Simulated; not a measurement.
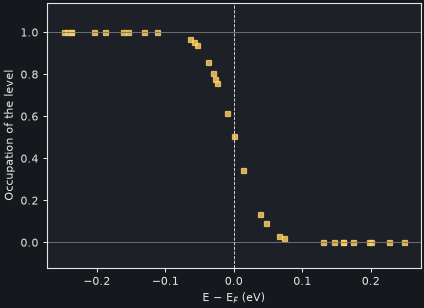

Occupations of the one-electron levels of the k mesh against their energy, from a run on AgAu, space group R-3m, 2 atoms in the cell, with the program.

### Which smearing scheme was used (Fermi-Dirac, Gaussian, Methfessel-Paxton or cold), and about what width?

Gaussian smearing with a width of 0.05 eV. The occupations stay between 0 and 1 and die off fast, as an error function; the slope at the Fermi level is 1/(√π × width).

Timing: the run behind this (2 atoms in its input) needed 9.9 s of wall time on 4 threads of Arm Neoverse V1, with a peak memory of 0.61 GiB. The host was shared with other jobs. The program was a development build.
